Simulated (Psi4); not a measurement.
**OMP2/6-311+G(d,p) (density fitting for correlation) run of C2H4O2 (acetic acid)**

Aim: the vertical ionisation energy of C2H4O2 (acetic acid) at OMP2/6-311+G** (density fitting for correlation), from 2 runs. 

The results are computed with Psi4 1.11.

**What is known from experiment.**

Acetic acid, CH₃COOH: gas-phase and matrix-isolation measurements

Gas-phase ¹H NMR gives both a property of the single molecule and the energetics of its pairing. In the monomer the OH proton resonates 3.76 ppm from the CH₃ protons, a difference obtained by extrapolating vapour data at 423 K to zero pressure [1]. A global fit to shifts measured between 25 and 100 °C gives, per mole of cyclic dimer formed, an enthalpy of −15.4 ± 0.5 kcal/mol and an entropy of −36.6 ± 1.5 cal/(mol K) at 1 atm; the fit is worse at lower temperature [1].

Earlier infrared, vapour-density and thermal-conductivity work, quoted in the same paper, puts the dimerisation enthalpy at about −15 kcal/mol [1], in agreement with the NMR result.

Infrared spectroscopy of acetic acid in solid xenon at 10 K shows a narrow band at 3535 cm⁻¹, assigned to the O–H stretch of isolated molecules, with DFT simulations aiding the band identification [2]. Anharmonicity places this fundamental below the harmonic frequency by roughly 200 cm⁻¹.

The vacuum-ultraviolet absorption spectrum of the gas has a band maximum near 148.5 nm, a value quoted from earlier work [2]. This is not an adiabatic excitation energy.

Gas-phase ion energetics, also quoted from earlier work, give a first ionisation energy of 10.62 ± 0.02 eV and a proton affinity of 783 ± 1 kJ/mol, the latter for protonation at the carbonyl oxygen [3].

Sources

[1] "Dimerization of Acetic Acid in the Gas Phase—NMR Experiments and Quantum-Chemical Calculations" (2020, doi:10.3390/molecules25092150)
[2] "UV-photoprocessing of acetic acid (CH3COOH)-bearing interstellar ice analogs" (2023, arXiv:2312.01845)
[3] "Proton affinities and ion enthalpies" (2017, doi:10.1177/1469066717728451)

The runs below aren't set against these values.

## 1. The system as given

C2H4O2: 8 atoms, total charge 0, spin state singlet. As SMILES, `CC(=O)O`. The coordinates come from a PBE0-D4/def2-TZVP relaxation.

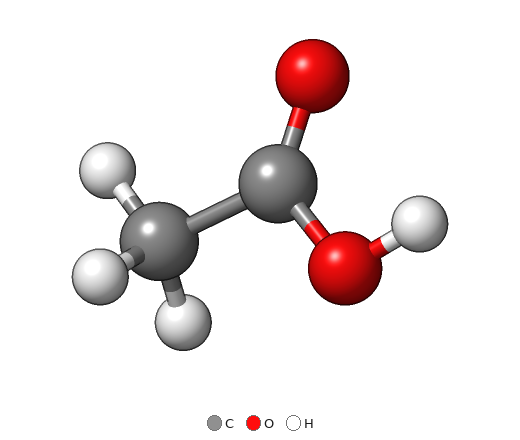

The structure, seen from a chosen angle (carbon grey, oxygen red, hydrogen white).

## 2. A single-point energy at OMP2/6-311+G(d,p) (density fitting for correlation)

job.in reads:

```
memory 1.6 GB

molecule geom {
  0 1
  C     -0.014500     0.930100    -0.238800
  C      0.292500    -0.474400     0.172400
  O      1.373300    -0.900900     0.472400
  O     -0.812400    -1.243900     0.171800
  H     -0.453400     0.934500    -1.238300
  H     -0.751800     1.361000     0.441100
  H      0.897000     1.521400    -0.227000
  H     -0.530700    -2.127900     0.446200
  units angstrom
  symmetry c1
}

set basis 6-311+G**
set reference rhf
set puream true
set e_convergence 1e-09
set d_convergence 1e-08
set scf_type pk
set num_frozen_docc 4

result, w = energy('omp2', return_wfn=True)
print_variables()
```

The run is started by

```
$ psi4 job.in job.out -n 1
```

job.out, shortened:

```text
[...]
  Running in c1 symmetry.
[...]
  Nuclear repulsion =  121.695256622274343
[...]
  Multiplicity = 1
[...]
  Nalpha       = 16
  Nbeta        = 16
[...]
    Number of basis functions: 112
[...]
   @RHF iter   1:  -227.72449032770947   -6.86055e-01   5.31240e-03 ADIIS/DIIS
[...]
   @RHF iter  13:  -227.88187201951382   -1.87583e-12   2.22596e-09 DIIS
[...]
  @RHF Final Energy:  -227.88187201951382
[...]
	DF-OMP2 Total Energy (a.u.)        :  -228.58113420191569
[...]
```

Wall time 58 s (1 thread of Intel Xeon Platinum 8259CL at 2.50GHz (Skylake/Cascade Lake), shared host); peak memory 0.49 GiB.

## 3. The doublet cation

c2h4o2.py reads:

```python
import psi4

psi4.set_memory('1600 MB')
psi4.set_num_threads(1)
psi4.set_output_file('psi4.out', False)

molecule = psi4.geometry("""
1 2
C     -0.02740103     1.75763427    -0.45126660
C      0.55274489    -0.89648607     0.32578878
O      2.59516089    -1.70245427     0.89270662
O     -1.53521350    -2.35063033     0.32465495
H     -0.85680182     1.76594906    -2.34004786
H     -1.42069610     2.57191726     0.83355819
H      1.69508433     2.87502933    -0.42896783
H     -1.00287765    -4.02114822     0.84319580
units au
symmetry c1
""")

options = {'basis': '6-311+G**', 'reference': 'uhf', 'puream': True, 'e_convergence': 1e-09, 'd_convergence': 1e-08, 'scf_type': 'pk', 'num_frozen_docc': 4, 'maxiter': 200}
psi4.set_options(options)

e, wfn = psi4.energy('omp2', return_wfn=True)
print(f'total energy {e:.8f} hartree = {e * 27.211386:.5f} eV')
```

The run is started by

```
$ python c2h4o2.py
```

psi4.out, shortened:

```text
[...]
  Running in c1 symmetry.
[...]
  Nuclear repulsion =  121.695256611981378
[...]
  Multiplicity = 2
[...]
  Nalpha       = 16
  Nbeta        = 15
[...]
    Number of basis functions: 112
[...]
   @UHF iter   1:  -227.38084161681184   -3.42406e-01   4.24007e-03 ADIIS/DIIS
[...]
   @UHF iter  16:  -227.53274708476542   -2.45223e-10   3.98017e-08 DIIS
[...]
   @S^2 Observed:                7.654442196E-01
[...]
	DF-SCS-MP2 Total Energy (a.u.)     :  -228.14626423671470
[...]
	DF-MP2 Total Energy (a.u.)         :  -228.15986639860824
[...]
	DF-SCS-OMP2 Total Energy (a.u.)    :  -228.16216100418632
	DF-SOS-OMP2 Total Energy (a.u.)    :  -228.10175109574894
	DF-SCS(N)-OMP2 Total Energy (a.u.) :  -227.81706284714835
[...]
	DF-OMP2 Total Energy (a.u.)        :  -228.18237205921395
[...]
```

The script printed:

```text
total energy -228.18237206 hartree = -6209.15860 eV
```

It took 2.8 min on 1 thread of Intel Xeon Platinum 8259CL at 2.50GHz (Skylake/Cascade Lake), shared host; peak memory 0.49 GiB.

## 4. Summary of results

Level: OMP2/6-311+G** (density fitting for correlation), 4 core orbitals frozen.

| quantity | value |
| --- | --- |
| singlet C2H4O2: total energy | -228.58113 Eh |
| singlet C2H4O2: HOMO energy (Hartree–Fock orbitals) | -12.48 eV |
| singlet C2H4O2: LUMO energy (Hartree–Fock orbitals) | 1.78 eV |
| singlet C2H4O2: HOMO–LUMO gap (Hartree–Fock orbitals) | 14.27 eV |
| singlet C2H4O2: correlation energy (4 core orbitals frozen) | -699.3 mEh |
| doublet cation: total energy | -228.18237 Eh |
| doublet cation: HOMO energy (Hartree–Fock orbitals) (highest over α and β) | -21.56 eV |
| doublet cation: LUMO energy (Hartree–Fock orbitals) (lowest over α and β) | -6.95 eV |
| doublet cation: correlation energy (4 core orbitals frozen) | -649.6 mEh |
| doublet cation: ⟨S²⟩ | 0.765 |
| vertical ionisation energy (to the doublet cation) | 10.851 eV |

**Reading.** The vertical ionisation energy comes to 10.85 eV (1047 kJ/mol).
